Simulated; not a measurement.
# Single-point calculation of LaMnSi

System: LaMnSi (P4/nmm, 6 atoms in the cell).
Method: DFT r2SCAN, scalar-relativistic, plane waves, PAW, spin-polarised.

The structure derives from a Materials Project entry. Figures and captions count atoms from 1; the log counts them from 0 in places.

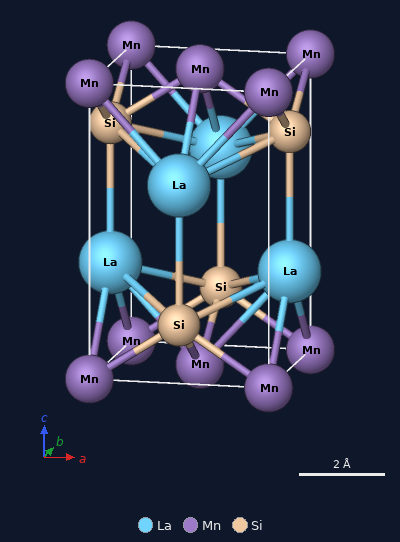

The structure (ball-and-stick view of the cell of the calculation, seen slightly off an axis). An atom can appear more than once, as a periodic image.

Summary:

```csv
quantity,value
outcome,converged
space group (tolerance 0.01 Å),P4/nmm (129)
electrons treated,60
free energy,−21618.8571 eV
Fermi energy,11.535 eV
gap on the k-point mesh,none (metallic)
net moment of the cell,7.24 μB
integrated absolute moment,9.14 μB
pressure,−0.63 GPa
largest force (length of the vector),0.156 eV/Å
hardware,"8 threads of Intel Xeon (Granite Rapids), 32 GiB of memory available, shared host"
wall time,6.2 s (CPU time 41 s)
peak memory,1.1 GiB
```

Remarks:

The electronic state found may not be the lowest one. Warnings of the run: the state was not tested for a lower one.

The input:
```yaml
crystal:
  lattice:
    - [4.34005294, 0.0, 0.0]
    - [0.0, 4.34005294, 0.0]
    - [0.0, 0.0, 7.13744839]
  atoms:
    - { symbol: La, position: [0.0, 0.5, 0.33014493] }
    - { symbol: La, position: [0.5, 0.0, 0.66985507] }
    - { symbol: Mn, position: [0.0, 0.0, 0.0], spin: 3.5 }
    - { symbol: Mn, position: [0.5, 0.5, 0.0], spin: 3.5 }
    - { symbol: Si, position: [0.0, 0.5, 0.80236297] }
    - { symbol: Si, position: [0.5, 0.0, 0.19763703] }
basis:
  ecutwfc: 500
kpoints:
  mp_grid: { grid: [4, 4, 4] }
hamiltonian:
  xc: r2scan
scf:
  occupations: { method: gaussian, width: 0.1 }
  lower_state_search: "off"
output:
  forces: true
  stress: true
  eigenvalues: true
  populations: true
magnetization:
  spin_polarized: true
```

Command:
```bash
dft run input.yaml --threads 8 --pin off --max-ram 14336MiB --backend cpu --events-out ev --progress --plain --runs-dir out
```

Output:
```
La: projections on atomic orbitals take those of the free atom [Kr 4d10] 4f0 5s2 5p6 5d1 6s2, of charge +0.00 (hamiltonian.pseudopotentials.projection_atoms); the dataset's partial waves leave at most 1.9e-5 of an orbital's norm unspanned inside its sphere
Engine: dft, x86_64-unknown-linux-gnu
Pseudopotentials: kind: paw
Pseudopotential: La, paw, valence charge 11, recommended cutoff 500 eV (meta_gga), La.paw
Pseudopotential: Mn, paw, valence charge 15, recommended cutoff 500 eV (meta_gga), Mn.paw
Pseudopotential: Si, paw, valence charge 4, recommended cutoff 500 eV (meta_gga), Si.paw
Functional definition: r2SCAN
  parameter k0 = 0.174
  parameter k1 = 0.065
  parameter a1 = 4.9479
  exchange = r2scan_x(k0 = k0, k1 = k1, a1 = a1)
  correlation = r2scan_c
Crystal: 6 atoms, lattice volume = 134.441 Å³
Basis set: ecut = 500 eV, 3395 PW (Γ), exchange–correlation on 128×128×216 points (64 copies of the dense FFT grid, shifted against one another)
Bands: 41, of which v1, the nominal top of the filled ones, is band 30 counted from 1 (29 counted from 0)
Symmetry: 16 space group operations
Space group: P4/nmm (ITA 129), of the structure as read, at distance tolerance 5.1e-5 Å
Magnetic group: BNS 129.411 (UNI 1071), of the structure as read, at distance tolerance 5.1e-5 Å
k-points: 18 of 64
Non-local potential: La, projectors of the file, l = 0: 3, l = 1: 2, l = 2: 2, l = 3: 3
Non-local potential: Mn, projectors of the file, l = 0: 3, l = 1: 2, l = 2: 3, l = 3: 1
Non-local potential: Si, projectors of the file, l = 0: 2, l = 1: 2, l = 2: 2
PAW form: soft (Blöchl's): semilocal exchange-correlation on the pseudo side does not see the compensation charge
PAW frozen core: La, regenerated for the run's functional (the file was generated under x = pbe(κ = 0.804, μ = 0.2195149727645171), c = pbe(β = 0.06672455060314922))
PAW frozen core: Mn, regenerated for the run's functional (the file was generated under x = pbe(κ = 0.804, μ = 0.2195149727645171), c = pbe(β = 0.06672455060314922))
PAW frozen core: Si, regenerated for the run's functional (the file was generated under x = pbe(κ = 0.804, μ = 0.2195149727645171), c = pbe(β = 0.06672455060314922))
PAW one-centre angular grid: La, 974 points (default); XC on 160 Gauss nodes
PAW one-centre angular grid: Mn, 590 points (default); XC on 160 Gauss nodes
PAW one-centre angular grid: Si, 302 points (default); XC on 160 Gauss nodes
Initial density: superposition of atomic densities (chi_scale 0.1, normalization cell, long waves kept (reshape's long-wave potential 0.07 eV rms))
Starting moments: Σ|m| = 7 μB on 2 of 6 sites
Initial wavefunctions: pseudopotential atomic-orbital guess
Functional: x = r2scan, c = r2scan; τ floored in thin density (d = 2e-4 eV/Å³)
SCF iter   1: F=-21615.100965 eV  HF=-21618.299305 eV  |F-HF|=3.20e0  |Δ(HF+E_count)|=         —  Δρ=3.66e-2 (↑1.25e-2 ↓3.66e-2)  dr2=4.27e0  dr2_τ=1.19e-2  dr2_m=2.92e-1  M=7.474 μB ∫|m|=8.068 μB  β_m=0.30  ethr=3.10e-3  ⟨swp⟩=6.4  Hψ=6140  notcnv=0
preconditioner: auto → Kerker (q_TF=auto, 2.385 Å⁻¹)  [metal: Δε(μ)=0.036 eV  Ē_g=9.104 eV  σ=0.100 eV  W_gap=0.20  n_scr=36 (ndim 8)  ℏωp=20.3 eV  f_vac=0.000  D(μ)=4.42/eV (n_scr^D=36)]
spin=Collinear: Kerker preconditioning applied to the charge; magnetization (m = ρ↑ − ρ↓) channel mixes plain (no charge-response kernel on spin).
SCF iter   2: F=-21618.371544 eV  HF=-21618.488762 eV  |F-HF|=1.17e-1  |Δ(HF+E_count)|=   1.89e-1  Δρ=2.41e-2 (↑2.41e-2 ↓1.25e-2)  dr2=6.84e-1  dr2_τ=6.77e-3  dr2_m=2.84e-1  M=7.218 μB ∫|m|=8.082 μB  β_m=1.20  ethr=3.10e-3  ⟨swp⟩=3.4  Hψ=2896  notcnv=0  defer=132
Mixer restart at iter 2: flushing history
spin-set hold released at iteration 2 (the charge has settled, or the pull on large starting moments outlasts its swing): the magnetisation degrees of freedom join the quasi-Newton model from the next iteration; the mixer history was flushed
SCF iter   3: F=-21618.735777 eV  HF=-21618.550589 eV  |F-HF|=1.85e-1  |Δ(HF+E_count)|=   6.18e-2  Δρ=7.35e-3 (↑7.06e-3 ↓7.35e-3)  dr2=2.47e-1  dr2_τ=2.14e-3  dr2_m=3.98e-3  M=7.224 μB ∫|m|=8.613 μB  β_m=1.20  ethr=1.14e-3  ⟨swp⟩=3.6  Hψ=2875  notcnv=0  defer=133  κ⁻¹=1.0e0(r=1)
SCF iter   4: F=-21618.807478 eV  HF=-21618.697018 eV  |F-HF|=1.10e-1  |Δ(HF+E_count)|=   1.46e-1  Δρ=6.13e-3 (↑6.13e-3 ↓5.68e-3)  dr2=1.47e-1  dr2_τ=8.04e-4  dr2_m=4.61e-3  M=7.213 μB ∫|m|=8.841 μB  β_m=1.20  ethr=4.12e-4  ⟨swp⟩=2.6  Hψ=2197  notcnv=0  defer=134  κ⁻¹=1.8e-2(r=2)
SCF iter   5: F=-21618.843335 eV  HF=-21618.823020 eV  |F-HF|=2.03e-2  |Δ(HF+E_count)|=   1.26e-1  Δρ=3.68e-3 (↑2.20e-3 ↓3.68e-3)  dr2=1.84e-2  dr2_τ=5.72e-4  dr2_m=6.13e-3  M=7.213 μB ∫|m|=9.258 μB  β_m=1.20  ethr=2.46e-4  ⟨swp⟩=3.6  Hψ=3132  notcnv=0  defer=142  κ⁻¹=2.5e-3(r=3)
SCF iter   6: F=-21618.853557 eV  HF=-21618.847872 eV  |F-HF|=5.69e-3  |Δ(HF+E_count)|=   2.49e-2  Δρ=1.77e-3 (↑1.43e-3 ↓1.77e-3)  dr2=1.06e-2  dr2_τ=1.72e-4  dr2_m=2.73e-4  M=7.223 μB ∫|m|=9.156 μB  β_m=1.20  ethr=3.07e-5  ⟨swp⟩=2.1  Hψ=2646  notcnv=0  defer=144  κ⁻¹=2.2e-3(r=4)
SCF iter   7: F=-21618.855826 eV  HF=-21618.856387 eV  |F-HF|=5.61e-4  |Δ(HF+E_count)|=   8.51e-3  Δρ=7.26e-4 (↑6.97e-4 ↓7.26e-4)  dr2=2.87e-3  dr2_τ=2.26e-5  dr2_m=5.72e-5  M=7.242 μB ∫|m|=9.128 μB  β_m=1.20  ethr=1.77e-5  ⟨swp⟩=2.2  Hψ=2734  notcnv=0  defer=144  κ⁻¹=5.0e-4(r=5)
SCF iter   8: F=-21618.856183 eV  HF=-21618.855521 eV  |F-HF|=6.62e-4  |Δ(HF+E_count)|=   8.65e-4  Δρ=5.75e-4 (↑5.75e-4 ↓5.34e-4)  dr2=1.09e-3  dr2_τ=1.49e-5  dr2_m=1.70e-4  M=7.249 μB ∫|m|=9.100 μB  β_m=1.20  ethr=4.79e-6  ⟨swp⟩=2.0  Hψ=2368  notcnv=0  defer=144  κ⁻¹=4.3e-4(r=6)
SCF iter   9: F=-21618.856932 eV  HF=-21618.856737 eV  |F-HF|=1.95e-4  |Δ(HF+E_count)|=   1.22e-3  Δρ=2.31e-4 (↑2.31e-4 ↓1.88e-4)  dr2=1.73e-4  dr2_τ=1.01e-6  dr2_m=9.15e-6  M=7.244 μB ∫|m|=9.124 μB  β_m=1.20  ethr=1.82e-6  ⟨swp⟩=2.1  Hψ=2730  notcnv=0  defer=144  κ⁻¹=5.4e-5(r=7)
SCF iter  10: F=-21618.857032 eV  HF=-21618.857005 eV  |F-HF|=2.68e-5  |Δ(HF+E_count)|=   2.68e-4  Δρ=1.25e-4 (↑1.25e-4 ↓1.05e-4)  dr2=6.56e-5  dr2_τ=3.84e-7  dr2_m=7.49e-7  M=7.239 μB ∫|m|=9.132 μB  β_m=1.20  ethr=2.88e-7  ⟨swp⟩=2.2  Hψ=2229  notcnv=0  defer=144  κ⁻¹=8.9e-6(r=8)
SCF iter  11: F=-21618.857060 eV  HF=-21618.857051 eV  |F-HF|=9.39e-6  |Δ(HF+E_count)|=   4.61e-5  Δρ=5.06e-5 (↑5.06e-5 ↓4.55e-5)  dr2=9.27e-6  dr2_τ=6.35e-8  dr2_m=1.11e-6  M=7.238 μB ∫|m|=9.132 μB  β_m=1.20  ethr=1.09e-7  ⟨swp⟩=2.0  Hψ=2373  notcnv=0  defer=148  κ⁻¹=1.6e-5(r=8)
SCF iter  12: F=-21618.857065 eV  HF=-21618.857066 eV  |F-HF|=2.69e-7  |Δ(HF+E_count)|=   1.46e-5  Δρ=3.63e-5 (↑3.63e-5 ↓2.58e-5)  dr2=6.62e-6  dr2_τ=2.01e-8  dr2_m=1.47e-7  M=7.238 μB ∫|m|=9.127 μB  β_m=1.20  ethr=1.55e-8  ⟨swp⟩=2.5  Hψ=2149  notcnv=0  defer=148  κ⁻¹=4.1e-6(r=8)
SCF iter  13: F=-21618.857067 eV  HF=-21618.857068 eV  |F-HF|=2.65e-7  |Δ(HF+E_count)|=   1.96e-6  Δρ=1.63e-5 (↑1.53e-5 ↓1.63e-5)  dr2=1.75e-6  dr2_τ=7.68e-9  dr2_m=5.79e-8  M=7.238 μB ∫|m|=9.127 μB  β_m=1.20  ethr=1.10e-8  ⟨swp⟩=2.0  Hψ=1832  notcnv=0  defer=148  κ⁻¹=3.6e-5(r=8)
SCF iter  14: F=-21618.857068 eV  HF=-21618.857068 eV  |F-HF|=1.86e-7  |Δ(HF+E_count)|=   5.36e-7  Δρ=6.21e-6 (↑5.52e-6 ↓6.21e-6)  dr2=1.34e-7  dr2_τ=1.47e-9  dr2_m=1.15e-8  M=7.238 μB ∫|m|=9.127 μB  β_m=1.20  ethr=2.91e-9  ⟨swp⟩=2.0  Hψ=2261  notcnv=0  defer=148  κ⁻¹=8.4e-6(r=8)
SCF iter  15: F=-21618.857068 eV  HF=-21618.857068 eV  |F-HF|=1.39e-7  |Δ(HF+E_count)|=   1.46e-7  Δρ=4.07e-6 (↑3.39e-6 ↓4.07e-6)  dr2=5.62e-8  dr2_τ=3.17e-10  dr2_m=2.37e-9  M=7.238 μB ∫|m|=9.127 μB  β_m=1.20  ethr=1.67e-10  ⟨swp⟩=15.2  Hψ=8155  notcnv=0  κ⁻¹=1.2e-5(r=8)
SCF iter  16: F=-21618.857068 eV  HF=-21618.857068 eV  |F-HF|=1.56e-8  |Δ(HF+E_count)|=   1.37e-7  Δρ=3.38e-6 (↑2.19e-6 ↓3.38e-6)  dr2=5.28e-8  dr2_τ=1.86e-10  dr2_m=1.06e-9  M=7.238 μB ∫|m|=9.127 μB  ethr=9.36e-11  ⟨swp⟩=4.9  Hψ=5351  notcnv=0
SCF 1 converged in 16 iterations: F = -21618.857068 eV  dr2 = 5.28e-8
  greatest PAW one-centre occupation: 1.003 electrons in one spin orbital (limit 2), on the Mn atom at site 3 (counted from 0), in its partial waves of l = 1
```

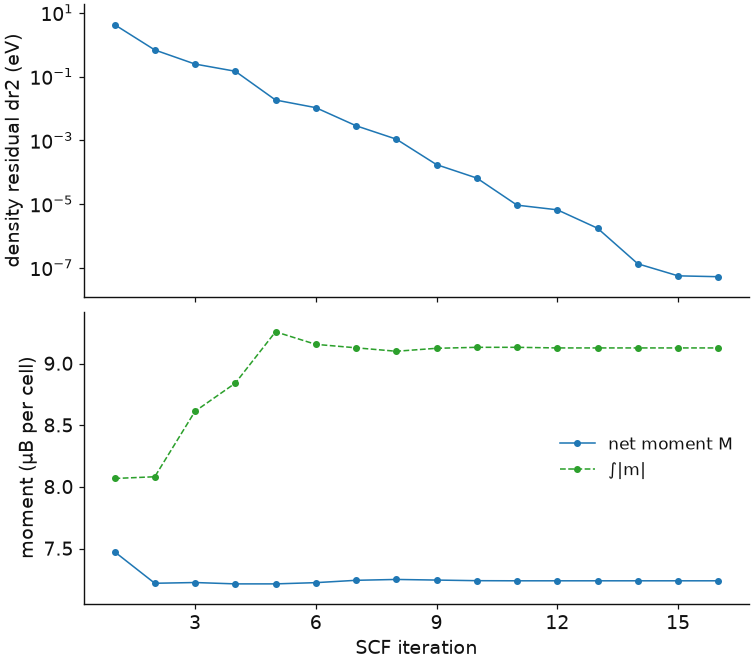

Convergence of the self-consistent field: density residual dr2 and magnetic moment against the SCF iteration. The residual falls at every step. The net moment goes from 7.5 to 7.2 μB per cell.

```
this state was not tested for a lower state beside it, because the mixer in use, unlike msr1, does not test its closes by its own steps (another_mixer; see scf.mixing.algorithm and scf.lower_state_search)
SCF converged after 16 iterations
Magnetization: 7.2380 μB (33.6190 up, 26.3810 down)
Absolute magnetization: 9.1405 μB (∫|ρ↑−ρ↓|, with the PAW one-centre terms)
Spin contamination: 1.1588 ħ² per cell (⟨S²⟩ above its minimum at these occupations)
Per-site moments (μB) at R_I (Å): [(-0.10758946942970438, 1.3213914553361432), (-0.1075894694297043, 1.3213914553361432), (3.7541014803449397, 1.0676401497942631), (3.7541014803449397, 1.0676401497942631), (-0.05577333301120076, 1.0676401497942631), (-0.05577333301120119, 1.0676401497942631)]
Free energy (F): -21618.857068 eV
Harris-Foulkes:  -21618.857068 eV  (|F-HF|=1.56e-8)
Internal energy: -21618.842828 eV  (E = F + TS)
E sigma→0 (E₀):  -21618.849948 eV
Entropy (-TS):   -0.014241 eV (-2.373 meV/atom)
Fermi energy:    11.534587 eV
--- Per-component energies (eV) ---
  E_band       = -672.462440
  E_kinetic    = 1067.096861
  E_local      = -6723.609706  (includes V_loc(G=0)·N_el)
  E_nonlocal   = 734.529511
  E_hartree    = 2858.905103
  E_xc         = -584.739381
  E_vxc        = -739.894323  (∫ρ·V_xc dr)
  E_paw        = -14541.721217  (= ΣΔE_a)
  E_vpaw       = -770.377107  (= ΣTr[D̂ρ^β])
  E_aug_tail   = 0.000000  (compensation charges beyond the density's cutoff)
  E_vtau       = 41.961684  (kinetic-family band-sum trace: ∫τ·v_τ [+ j·A + Jᵃ·Aᵃ] dr)
  E_ewald      = -4428.722072
  E_core_change = -0.581927  (= ΣΔE_core)
  E_smearing   = -0.014241  (= −TS)
  E_closure    = 0.000000  (closes the sum)
  Σ components = -21618.857068   (vs F -21618.857068, Δ=0.00e0)
--- Forces (eV/Å), atoms counted from 1 ---
  atom   1  La     0.00000000     0.00000000    -0.00197885
  atom   2  La     0.00000000     0.00000000     0.00197885
  atom   3  Mn     0.00000000     0.00000000     0.00000000
  atom   4  Mn     0.00000000     0.00000000    -0.00000000
  atom   5  Si     0.00000000     0.00000000     0.15554848
  atom   6  Si     0.00000000     0.00000000    -0.15554848
  max |Σ_I F_I| component: 0.00e0 eV/Å
--- Stress (GPa, compression-positive) ---
       -0.811573       0.000000       0.000000
        0.000000      -0.811573       0.000000
        0.000000       0.000000      -0.279907
  P = ⅓ Tr σ = -0.6344 GPa (-6.344 kbar)
--- Band table (eV; the first three rows and the last of 36) ---
  k-point 0 ↑: bands = ["-73.4321", "-73.4261", "-41.0409", "-41.0331", "-40.8610", "-40.8610", "-40.8233", "-40.8233", "-22.2855", "-22.2012", "-5.8095", "-5.5948", "-5.5948", "-5.4862", "-5.3592", "-5.3592", "2.0135", "3.4888", "6.7353", "7.3110", "7.3110", "7.4640", "7.5220", "7.8921", "8.3161", "8.3161", "8.9835", "9.4850", "9.5633", "9.9606", "9.9606", "11.0342", "11.0514", "11.4568", "12.4807", "12.4807", "13.1701", "13.1701", "13.4018", "13.4062", "13.6235"]
  k-point 1 ↑: bands = ["-73.4321", "-73.4261", "-41.0409", "-41.0331", "-40.8610", "-40.8610", "-40.8233", "-40.8233", "-22.2847", "-22.2020", "-5.7871", "-5.5950", "-5.5950", "-5.5182", "-5.3590", "-5.3590", "2.1687", "3.4503", "6.6205", "7.2202", "7.3224", "7.3224", "7.5227", "7.9300", "8.3143", "8.3143", "8.9834", "9.2413", "9.4850", "9.9019", "9.9019", "10.7161", "11.5469", "11.6743", "12.5932", "12.5932", "13.2255", "13.2255", "13.4671", "13.6110", "13.6185"]
  k-point 2 ↑: bands = ["-73.4321", "-73.4261", "-41.0409", "-41.0331", "-40.8610", "-40.8610", "-40.8233", "-40.8233", "-22.2838", "-22.2029", "-5.7581", "-5.5953", "-5.5953", "-5.5568", "-5.3588", "-5.3588", "2.3611", "3.3706", "6.5381", "6.9637", "7.3342", "7.3342", "7.5234", "7.9704", "8.3112", "8.3112", "8.9834", "9.0468", "9.4850", "9.8505", "9.8505", "10.5037", "11.7843", "11.8431", "12.6132", "12.6132", "13.5178", "13.5178", "13.5280", "13.5983", "13.7593"]
  k-point 17 ↓: bands = ["-68.1671", "-68.1671", "-35.7290", "-35.7290", "-35.6611", "-35.6611", "-35.5992", "-35.5992", "-22.2767", "-22.2767", "-5.9684", "-5.9684", "-5.7116", "-5.7116", "-5.5977", "-5.5977", "3.6003", "3.6003", "7.3781", "7.3781", "8.8064", "8.8064", "9.8933", "9.8933", "11.1731", "11.1731", "11.9744", "11.9744", "11.9952", "11.9952", "13.1034", "13.1034", "13.1280", "13.1280", "13.7031", "13.7031", "13.8504", "13.8504", "13.8553", "13.8553", "13.9445"]
--- Löwdin populations: 6 sites ---
  site symbol       q [e]    m [muB]
     0     La     10.9412    -0.3124
     1     La     10.9412    -0.3124
     2     Mn     14.1297     3.9992
     3     Mn     14.1297     3.9992
     4     Si      4.7294    -0.0751
     5     Si      4.7294    -0.0751
  spilling = 0.006658 (of n_electrons = 60.000000)
```

File populations.tsv:
```
# site	symbol	l	j	q_up	q_dn
# orbitals = lowdin
# n_electrons = 60.000000
# spilling = 0.006658
# projection_atom_La: [Kr 4d10] 4f0 5s2 5p6 5d1 6s2
0	La	0_5S	-	0.971267	0.971324
0	La	0_6S	-	0.233370	0.273407
0	La	1_5P	-	2.975080	2.974570
0	La	2_5D	-	1.057853	1.331041
0	La	3_4F	-	0.076797	0.076467
1	La	0_5S	-	0.971267	0.971324
1	La	0_6S	-	0.233370	0.273407
1	La	1_5P	-	2.975080	2.974570
1	La	2_5D	-	1.057853	1.331041
1	La	3_4F	-	0.076797	0.076467
2	Mn	0_3S	-	0.998584	0.998775
2	Mn	0_4S	-	0.306278	0.244232
2	Mn	1_3P	-	2.997298	2.996393
2	Mn	2_3D	-	4.762291	0.825875
3	Mn	0_3S	-	0.998584	0.998775
3	Mn	0_4S	-	0.306278	0.244232
3	Mn	1_3P	-	2.997298	2.996393
3	Mn	2_3D	-	4.762291	0.825875
4	Si	0_3S	-	0.678226	0.682152
4	Si	1_3P	-	1.648884	1.720092
5	Si	0_3S	-	0.678226	0.682152
5	Si	1_3P	-	1.648884	1.720092
```

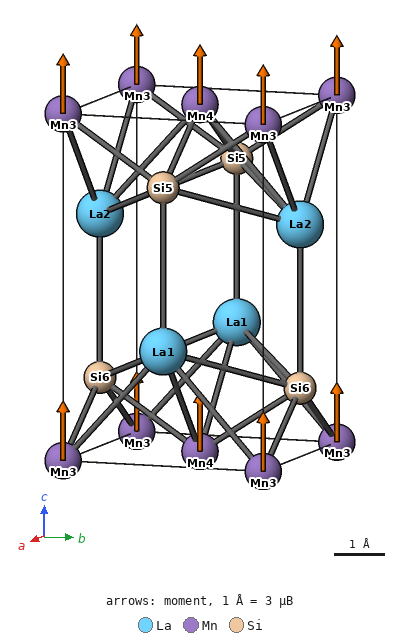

Magnetic moments of the sites as orange arrows (ball-and-stick view of the cell of the calculation, seen slightly off an axis; atoms are numbered from 1 in the order of the input); small moments hardly show. The run is collinear, so the axis drawn is arbitrary. Site moments: Mn3, Mn4 (3.75 μB); La1, La2 (−0.11 μB); Si5, Si6 (−0.06 μB). They are counted near the atoms and needn't add up to the moment of the cell.

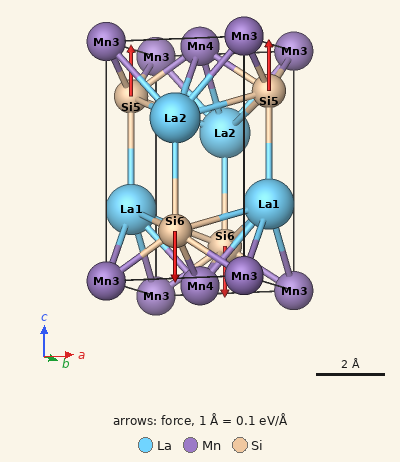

Forces on the atoms as red arrows (ball-and-stick view of the cell of the calculation, seen at an oblique angle; atoms are numbered from 1 in the order of the input); the smallest are left out. The largest act on Si5, Si6 (0.16 eV/Å). The geometry is not a stationary point of this energy.
